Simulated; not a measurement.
**Geometry relaxation, with input and output: WC**

- system: WC (12 atoms in the cell)
- method: DFT r2SCAN, scalar-relativistic, plane waves, PAW, no spin polarisation

The structure derives from a Materials Project entry. It belongs to a series of runs on one base structure; here: 0 of 6 C sites taken by Si, cell and atoms relaxed. Figures and captions count atoms from 1; the log counts them from 0 in places.

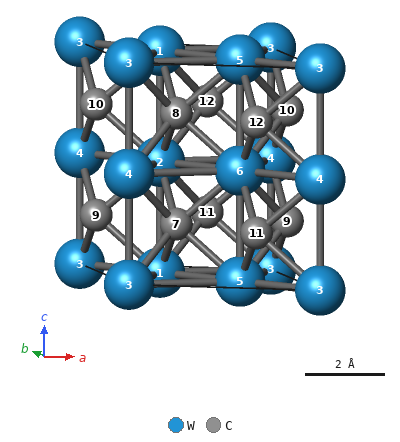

The input geometry (ball-and-stick view of the cell of the calculation, seen slightly off an axis; atoms are numbered from 1 in the order of the input). An atom can appear more than once, as a periodic image. Near neighbours in the periodic cell (some may lie outside the picture): W has 6 C at 2.20 Å and 8 W at 2.84 to 2.91 Å; C has 6 W at 2.20 Å.

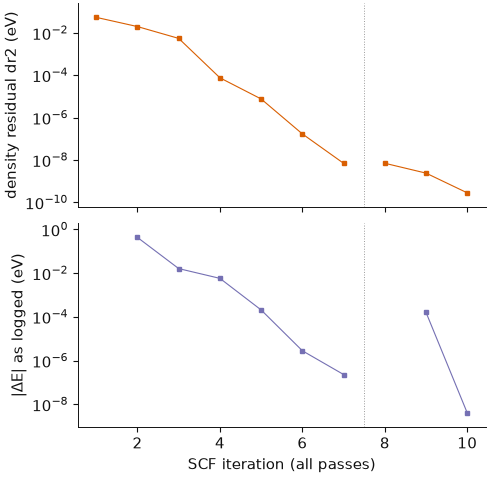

Convergence of the self-consistent field: density residual dr2 and size of the energy change against the SCF iteration. The dotted lines part the SCF passes of the relaxation: geometry steps, rejected trials and re-solves on a re-selected basis. The passes take 7 and 3 iterations.

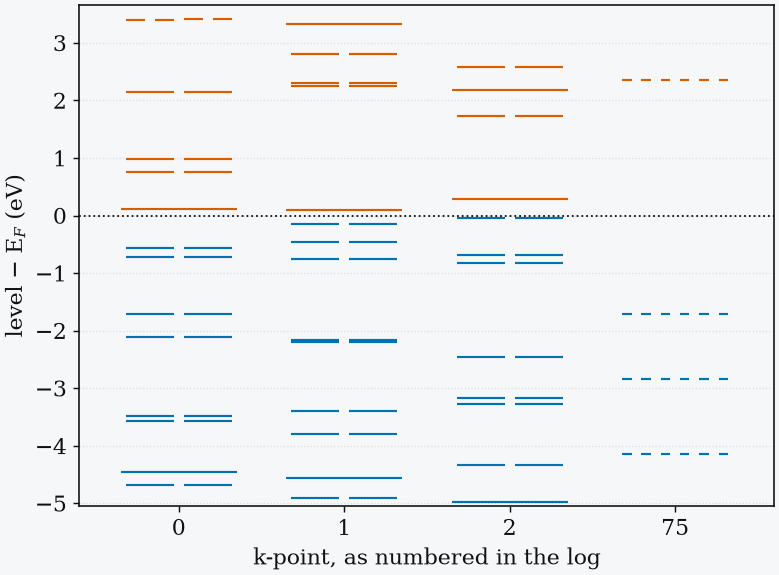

Kohn–Sham levels near the Fermi level (dotted) at the few k-points that the log prints; levels within 0.02 eV of each other stand side by side. The system is metallic on the full mesh.

These pictures come from the run below.

The input
```yaml
crystal:
  lattice:
    - [-4.3681438463, -2.5219490255, 0.0]
    - [4.3681438463, -2.5219490256, 0.0]
    - [0.0, 0.0, 5.6723819528]
  atoms:
    - { symbol: W, position: [0.3333333333, 0.6666666667, 0.0] }
    - { symbol: W, position: [0.3333333333, 0.6666666667, 0.5] }
    - { symbol: W, position: [1.0, 0.0, 0.0] }
    - { symbol: W, position: [1.0, 0.0, 0.5] }
    - { symbol: W, position: [0.6666666667, 0.3333333333, 0.0] }
    - { symbol: W, position: [0.6666666667, 0.3333333333, 0.5] }
    - { symbol: C, position: [0.3333333333, 0.3333333333, 0.25] }
    - { symbol: C, position: [0.3333333333, 0.3333333333, 0.75] }
    - { symbol: C, position: [1.0, 0.6666666667, 0.25] }
    - { symbol: C, position: [1.0, 0.6666666667, 0.75] }
    - { symbol: C, position: [0.6666666667, 0.0, 0.25] }
    - { symbol: C, position: [0.6666666667, 0.0, 0.75] }
basis:
  ecutwfc: 500
kpoints:
  mp_grid: { grid: [12, 12, 6] }
hamiltonian:
  xc: r2scan
scf:
  occupations: { method: gaussian, width: 0.1 }
output:
  forces: true
  stress: true
  eigenvalues: true
relax:
  adjacent_minimum: "off"
  f_tol: 0.015
  max_steps: 60
  cell: { stress_tol: 0.15 }
```

Launched with:
```bash
dft run input.yaml --threads 2 --pin off --max-ram 5120MiB --backend cpu --events-out ev --progress --plain --runs-dir out
```

The program's output
```
Engine: dft, aarch64-unknown-linux-gnu
Pseudopotentials: kind: paw
Pseudopotential: W, paw, valence charge 14, recommended cutoff 500 eV (meta_gga), W.paw
Pseudopotential: C, paw, valence charge 4, recommended cutoff 500 eV (meta_gga), C.paw
Functional definition: r2SCAN
  parameter k0 = 0.174
  parameter k1 = 0.065
  parameter a1 = 4.9479
  exchange = r2scan_x(k0 = k0, k1 = k1, a1 = a1)
  correlation = r2scan_c
Crystal: 12 atoms, lattice volume = 124.977 Å³
Basis set: ecut = 500 eV, 3159 PW (Γ), exchange–correlation on 160×160×180 points (64 copies of the dense FFT grid, shifted against one another)
Bands: 66, of which v1, the nominal top of the filled ones, is band 54 counted from 1 (53 counted from 0)
Symmetry: 72 space group operations
Space group: P-6m2 (ITA 187), of the structure as read, at distance tolerance 5.0e-5 Å
k-points: 76 of 864 (time reversal used)
Non-local potential: W, projectors of the file, l = 0: 3, l = 1: 2, l = 2: 2, l = 3: 1
Non-local potential: C, projectors of the file, l = 0: 2, l = 1: 2, l = 2: 1
PAW form: soft (Blöchl's): semilocal exchange-correlation on the pseudo side does not see the compensation charge
PAW frozen core: W, regenerated for the run's functional (the file was generated under x = pbe(κ = 0.804, μ = 0.2195149727645171), c = pbe(β = 0.06672455060314922))
PAW frozen core: C, regenerated for the run's functional (the file was generated under x = pbe(κ = 0.804, μ = 0.2195149727645171), c = pbe(β = 0.06672455060314922))
PAW one-centre angular grid: W, 590 points (default); XC on 160 Gauss nodes
PAW one-centre angular grid: C, 302 points (default); XC on 239 of its mesh's 2573 points in the sphere
Initial density: superposition of atomic densities (neutral atoms: chi_scale 0, normalization atom), corrected by the library's trained network
Initial wavefunctions: pseudopotential atomic-orbital guess
Functional: x = r2scan, c = r2scan; τ floored in thin density (d = 2e-4 eV/Å³)
SCF iter   1: F=—  HF=-63895.491691 eV  |F-HF|=—  |Δ(HF+E_count)|=         —  Δρ=1.06e-2  dr2=5.45e-2  dr2_τ=1.09e0  ethr=1.77e-3  ⟨swp⟩=5.8  Hψ=19530  notcnv=0  defer=37
preconditioner: auto → Kerker (q_TF=auto, 2.663 Å⁻¹)  [metal: Δε(μ)=0.022 eV  Ē_g=8.836 eV  σ=0.100 eV  W_gap=0.12  n_scr=40 (ndim 8)  ℏωp=25.7 eV  f_vac=0.000  D(μ)=1.91/eV (n_scr^D=8)]
SCF iter   2: F=—  HF=-63895.922019 eV  |F-HF|=—  |Δ(HF+E_count)|=   4.30e-1  Δρ=6.60e-3  dr2=2.00e-2  dr2_τ=3.50e-3  ethr=5.05e-5  ⟨swp⟩=2.0  Hψ=9876  notcnv=0  defer=437
SCF iter   3: F=—  HF=-63895.938262 eV  |F-HF|=—  |Δ(HF+E_count)|=   1.62e-2  Δρ=3.38e-3  dr2=5.53e-3  dr2_τ=6.12e-4  ethr=1.85e-5  ⟨swp⟩=2.5  Hψ=6727  notcnv=0  defer=437
SCF iter   4: F=—  HF=-63895.944049 eV  |F-HF|=—  |Δ(HF+E_count)|=   5.79e-3  Δρ=3.10e-4  dr2=7.62e-5  dr2_τ=1.04e-5  ethr=5.12e-6  ⟨swp⟩=2.9  Hψ=8280  notcnv=0  defer=437
SCF iter   5: F=—  HF=-63895.944257 eV  |F-HF|=—  |Δ(HF+E_count)|=   2.08e-4  Δρ=7.34e-5  dr2=7.64e-6  dr2_τ=6.05e-7  ethr=7.06e-8  ⟨swp⟩=2.0  Hψ=6868  notcnv=0  defer=437
SCF iter   6: F=—  HF=-63895.944260 eV  |F-HF|=—  |Δ(HF+E_count)|=   2.83e-6  Δρ=1.54e-5  dr2=1.71e-7  dr2_τ=2.29e-8  ethr=7.08e-9  ⟨swp⟩=2.0  Hψ=6847  notcnv=0  defer=437
SCF iter   7: F=-63895.944260 eV  HF=-63895.944260 eV  |F-HF|=6.34e-9  |Δ(HF+E_count)|=   2.32e-7  Δρ=2.84e-6  dr2=7.01e-9  dr2_τ=3.16e-10  ethr=9.26e-11  ⟨swp⟩=11.0  Hψ=20697  notcnv=0
SCF 1 converged in 7 iterations: F = -63895.944260 eV  dr2 = 7.01e-9
  greatest PAW one-centre occupation: 0.999 electrons in one spin orbital (limit 2), on the W atom at site 5 (counted from 0), in its partial waves of l = 0
relax step   1: F+E_penalty+E_count = -63895.94426036 eV  Δ(F+E_penalty+E_count) = +0.000e0 eV  max|allowed force component| = 8.931e-18 eV/Å  Δτ_max = 0.0000 Å  P = +0.000 GPa  Ω = 124.977 Å³  (7 SCF iters, dr2 threshold 1.00e-7 eV, accepted)
Initial density: handed on by an earlier stage of this run
Initial wavefunctions: pseudopotential atomic-orbital guess (no wavefunctions were taken with the density)
iter 1 solved again at ethr=1.47e-8 eV; its pass at ethr=3.10e-3 eV (dr2=1.59e-5 eV) is discarded
SCF iter   1: F=—  HF=-63895.944101 eV  |F-HF|=—  |Δ(HF+E_count)|=         —  Δρ=2.85e-6  dr2=7.04e-9  dr2_τ=3.52e-10  ethr=1.47e-8  ⟨swp⟩=4.3  Hψ=35836  notcnv=0
preconditioner: auto → Kerker (q_TF=auto, 2.663 Å⁻¹)  [metal: Δε(μ)=0.006 eV  Ē_g=8.842 eV  σ=0.100 eV  W_gap=0.04  n_scr=40 (ndim 8)  ℏωp=25.7 eV  f_vac=0.000  D(μ)=1.80/eV (n_scr^D=8)]
SCF iter   2: F=—  HF=-63895.944260 eV  |F-HF|=—  |Δ(HF+E_count)|=   1.60e-4  Δρ=1.81e-6  dr2=2.41e-9  dr2_τ=2.15e-10  ethr=6.52e-12  ⟨swp⟩=3.1  Hψ=11108  notcnv=0
SCF iter   3: F=-63895.944260 eV  HF=-63895.944260 eV  |F-HF|=1.75e-10  |Δ(HF+E_count)|=   4.05e-9  Δρ=5.29e-7  dr2=2.82e-10  dr2_τ=7.66e-11  ethr=1.00e-12  ⟨swp⟩=8.4  Hψ=19261  notcnv=0
SCF 2 converged in 3 iterations: F = -63895.944260 eV  dr2 = 2.82e-10
relax step   2: F+E_penalty+E_count = -63895.94426037 eV  Δ(F+E_penalty+E_count) = -3.245e-9 eV  max|allowed force component| = 1.971e-17 eV/Å  Δτ_max = 0.0000 Å  P = +0.000 GPa  Ω = 124.977 Å³  stress off target by 5.55e-2 GPa  SCF on the basis re-selected at this cell (its energy is not comparable with the rows above)  (3 SCF iters)
basis re-selected at this cell: Δ(F+E_penalty+E_count) = -3.245e-9 eV, ΔP = +0.000 GPa vs the last step (what re-selecting the basis moved, of the pressure what is left beyond the Pulay correction that the steps carried, after the strain that the cell walked since its last selection, with what the two solves' SCF thresholds leave and, on support functions, any second-order correction that the steps lacked; it is no measure of the basis error at this ecutwfc). This SCF's stress stands 5.55e-2 GPa from its target on what of the cell is left free (relax.cell.stress_tol is 1.50e-1 GPa) and its largest allowed force component is 1.97e-17 eV/Å (relax.f_tol is 1.50e-2 eV/Å): within both
SCF converged after 3 iterations
Free energy (F): -63895.944260 eV
Harris-Foulkes:  -63895.944260 eV  (|F-HF|=1.75e-10)
Internal energy: -63895.935279 eV  (E = F + TS)
E sigma→0 (E₀):  -63895.939770 eV
Entropy (-TS):   -0.008982 eV (-0.748 meV/atom)
Fermi energy:    20.380005 eV
--- Per-component energies (eV) ---
  E_band       = -457.619088
  E_kinetic    = 3253.968668
  E_local      = -4009.398302  (includes V_loc(G=0)·N_el)
  E_nonlocal   = 154.702545
  E_hartree    = 1419.413163
  E_xc         = -1786.855701
  E_vxc        = -1961.212547  (∫ρ·V_xc dr)
  E_paw        = -52160.192779  (= ΣΔE_a)
  E_vpaw       = -834.697450  (= ΣTr[D̂ρ^β])
  E_aug_tail   = -0.000269  (compensation charges beyond the density's cutoff)
  E_vtau       = 100.191996  (kinetic-family band-sum trace: ∫τ·v_τ [+ j·A + Jᵃ·Aᵃ] dr)
  E_ewald      = -10763.896267
  E_core_change = -3.676335  (= ΣΔE_core)
  E_smearing   = -0.008982  (= −TS)
  E_closure    = 0.000000  (closes the sum)
  Σ components = -63895.944260   (vs F -63895.944260, Δ=0.00e0)
--- Forces (eV/Å), atoms counted from 1 ---
  atom   1  W     -0.00000000    -0.00000000    -0.00000000
  atom   2  W     -0.00000000    -0.00000000    -0.00000000
  atom   3  W      0.00000000    -0.00000000    -0.00000000
  atom   4  W      0.00000000    -0.00000000     0.00000000
  atom   5  W     -0.00000000    -0.00000000    -0.00000000
  atom   6  W      0.00000000    -0.00000000     0.00000000
  atom   7  C      0.00000000     0.00000000    -0.00000000
  atom   8  C      0.00000000     0.00000000    -0.00000000
  atom   9  C      0.00000000     0.00000000    -0.00000000
  atom  10  C      0.00000000     0.00000000    -0.00000000
  atom  11  C      0.00000000     0.00000000     0.00000000
  atom  12  C      0.00000000     0.00000000     0.00000000
  max |Σ_I F_I| component: 6.27e-17 eV/Å
--- Stress (GPa, compression-positive) ---
        0.028441       0.000000       0.000000
        0.000000       0.028441       0.000000
       -0.000000       0.000000      -0.055501
  P = ⅓ Tr σ = 0.0005 GPa (0.005 kbar)
--- Band table (eV; the first three rows and the last of 76) ---
  k-point 0: bands = ["-55.4997", "-55.4549", "-55.4291", "-55.4291", "-55.3860", "-55.3860", "-19.6273", "-19.4225", "-19.4225", "-19.3658", "-19.3658", "-19.3121", "-19.3121", "-19.2551", "-19.2551", "-19.2068", "-19.2068", "-18.8428", "-18.7454", "-18.7454", "-18.7123", "-18.7123", "-18.6743", "-18.6743", "5.1791", "8.7112", "8.7112", "9.2686", "9.3034", "9.3034", "11.4174", "12.9814", "12.9814", "13.5755", "13.5755", "14.7589", "14.7589", "15.6972", "15.6972", "15.9217", "16.8160", "16.8160", "16.8996", "16.8996", "18.2789", "18.2789", "18.6667", "18.6667", "19.6624", "19.6624", "19.8099", "19.8099", "20.4975", "21.1379", "21.1379", "21.3670", "21.3670", "22.5202", "22.5202", "23.7831", "23.7831", "23.7942", "23.7942", "24.1952", "24.9334", "24.9334"]
  k-point 1: bands = ["-55.4968", "-55.4579", "-55.4262", "-55.4262", "-55.3889", "-55.3889", "-19.5774", "-19.3770", "-19.3770", "-19.3585", "-19.3585", "-19.3051", "-19.3051", "-19.2626", "-19.2626", "-19.2140", "-19.2140", "-18.8982", "-18.7620", "-18.7620", "-18.7407", "-18.7407", "-18.6791", "-18.6791", "5.3547", "8.6474", "8.7587", "8.7587", "9.2722", "9.2722", "12.1068", "13.1294", "13.1294", "13.8501", "13.8501", "14.8365", "14.8365", "15.4798", "15.4798", "15.8260", "16.5786", "16.5786", "16.9796", "16.9796", "18.1899", "18.1899", "18.2185", "18.2185", "19.6290", "19.6290", "19.9213", "19.9213", "20.2293", "20.2293", "20.4733", "22.6322", "22.6322", "22.6909", "22.6909", "23.1933", "23.1933", "23.7004", "24.1523", "24.1523", "24.6877", "24.6877"]
  k-point 2: bands = ["-55.4886", "-55.4662", "-55.4184", "-55.4184", "-55.3968", "-55.3968", "-19.4391", "-19.3384", "-19.3384", "-19.2860", "-19.2860", "-19.2830", "-19.2830", "-19.2511", "-19.2511", "-19.2334", "-19.2334", "-19.0473", "-18.8963", "-18.8963", "-18.7277", "-18.7277", "-18.6921", "-18.6921", "5.8600", "7.6103", "8.8833", "8.8833", "9.1804", "9.1804", "13.3259", "13.5544", "13.5544", "14.6328", "14.6328", "14.9061", "14.9061", "15.0782", "15.0782", "15.4003", "16.0442", "16.0442", "17.1123", "17.1123", "17.2083", "17.2083", "17.9174", "17.9174", "19.5585", "19.5585", "19.6994", "19.6994", "20.3372", "20.3372", "20.6611", "22.1119", "22.1119", "22.5553", "22.9609", "22.9609", "24.1108", "24.1108", "24.3727", "24.3727", "25.0072", "25.0072"]
  k-point 75: bands = ["-55.4309", "-55.4309", "-55.4309", "-55.4309", "-55.4309", "-55.4309", "-19.3353", "-19.3353", "-19.3353", "-19.3353", "-19.3353", "-19.3353", "-19.1316", "-19.1316", "-19.1316", "-19.1316", "-19.1316", "-19.1316", "-18.8539", "-18.8539", "-18.8539", "-18.8539", "-18.8539", "-18.8539", "8.1691", "8.1691", "8.1691", "8.1691", "8.1691", "8.1691", "13.7841", "13.7841", "13.7841", "13.7841", "13.7841", "13.7841", "16.2466", "16.2466", "16.2466", "16.2466", "16.2466", "16.2466", "17.5346", "17.5346", "17.5346", "17.5346", "17.5346", "17.5346", "18.6732", "18.6732", "18.6732", "18.6732", "18.6732", "18.6732", "22.7426", "22.7426", "22.7426", "22.7426", "22.7426", "22.7426", "24.0909", "24.0909", "24.0909", "24.0909", "24.0909", "24.0909"]
--- Relaxed structure (1 steps of the walk, 1 accepted, 1 SCFs on fresh bases) ---
  F+E_penalty+E_count = -63895.94426037 eV   max|allowed force component| = 1.971e-17 eV/Å   (the final SCF, on the basis selected at the relaxed cell)
  cell:  # Å, volume = 124.9766 Å³
    - [-4.368143846340144, -2.521949025510156, 0.0]
    - [4.368143846311276, -2.521949025560156, 0.0]
    - [0.0, 0.0, 5.6723819528]
  atoms:
    - { symbol: W, position: [0.33333333333333337, 0.6666666666666667, 0.0] }
    - { symbol: W, position: [0.33333333333333337, 0.6666666666666667, 0.5] }
    - { symbol: W, position: [1.0, 0.0, 0.0] }
    - { symbol: W, position: [1.0, 0.0, 0.5] }
    - { symbol: W, position: [0.6666666666666666, 0.33333333333333337, 0.0] }
    - { symbol: W, position: [0.6666666666666666, 0.33333333333333337, 0.5] }
    - { symbol: C, position: [0.3333333333333333, 0.3333333333333333, 0.25] }
    - { symbol: C, position: [0.3333333333333333, 0.3333333333333333, 0.75] }
    - { symbol: C, position: [0.9999999999999999, 0.6666666666666665, 0.25] }
    - { symbol: C, position: [0.9999999999999999, 0.6666666666666665, 0.75] }
    - { symbol: C, position: [0.6666666666666666, 0.0, 0.25] }
    - { symbol: C, position: [0.6666666666666666, 0.0, 0.75] }
```

Trajectory as extended XYZ (Å, eV, eV/Å), 2 frames, from step=1 to step=2
```
12
Lattice="-4.3681 -2.5219 0.0000 4.3681 -2.5219 0.0000 0.0000 0.0000 5.6724" Properties=species:S:1:pos:R:3:forces:R:3 step=1 energy=-63895.94426 pressure_GPa=0.00
W     1.4560   -2.5219    0.0000    0.0000   0.0000   0.0000
W     1.4560   -2.5219    2.8362    0.0000   0.0000   0.0000
W    -4.3681   -2.5219    0.0000    0.0000   0.0000   0.0000
W    -4.3681   -2.5219    2.8362    0.0000   0.0000   0.0000
W    -1.4560   -2.5219    0.0000    0.0000   0.0000   0.0000
W    -1.4560   -2.5219    2.8362    0.0000   0.0000   0.0000
C     0.0000   -1.6813    1.4181    0.0000   0.0000   0.0000
C     0.0000   -1.6813    4.2543    0.0000   0.0000   0.0000
C    -1.4560   -4.2032    1.4181    0.0000   0.0000   0.0000
C    -1.4560   -4.2032    4.2543    0.0000   0.0000   0.0000
C    -2.9121   -1.6813    1.4181    0.0000   0.0000   0.0000
C    -2.9121   -1.6813    4.2543    0.0000   0.0000   0.0000
12
Lattice="-4.3681 -2.5219 0.0000 4.3681 -2.5219 0.0000 0.0000 0.0000 5.6724" Properties=species:S:1:pos:R:3:forces:R:3 step=2 energy=-63895.94426 pressure_GPa=0.00
W     1.4560   -2.5219    0.0000    0.0000   0.0000   0.0000
W     1.4560   -2.5219    2.8362    0.0000   0.0000   0.0000
W    -4.3681   -2.5219    0.0000    0.0000   0.0000   0.0000
W    -4.3681   -2.5219    2.8362    0.0000   0.0000   0.0000
W    -1.4560   -2.5219    0.0000    0.0000   0.0000   0.0000
W    -1.4560   -2.5219    2.8362    0.0000   0.0000   0.0000
C     0.0000   -1.6813    1.4181    0.0000   0.0000   0.0000
C     0.0000   -1.6813    4.2543    0.0000   0.0000   0.0000
C    -1.4560   -4.2032    1.4181    0.0000   0.0000   0.0000
C    -1.4560   -4.2032    4.2543    0.0000   0.0000   0.0000
C    -2.9121   -1.6813    1.4181    0.0000   0.0000   0.0000
C    -2.9121   -1.6813    4.2543    0.0000   0.0000   0.0000
```

Results in brief

| quantity | value |
| --- | --- |
| outcome | converged |
| space group (tolerance 0.01 Å) | P-6m2 (187) |
| electrons treated | 108 |
| free energy | −63895.9443 eV |
| Fermi energy | 20.380 eV |
| gap on the k-point mesh | none (metallic) |
| pressure | 0.00 GPa |
| final volume | 124.98 Å³ |
| largest force (length of the vector) at the end | under 0.001 eV/Å |
| final cell | a = 5.044 Å, b = 5.044 Å, c = 5.672 Å, α = 90.00°, β = 90.00°, γ = 120.00° |
| hardware | 2 threads of Arm Neoverse V2, 24 GiB of memory available, shared host |
| wall time | 1.7 min (CPU time 3.4 min) |
| peak memory | 1 GiB |

Spin–orbit coupling is left out, which matters for W.
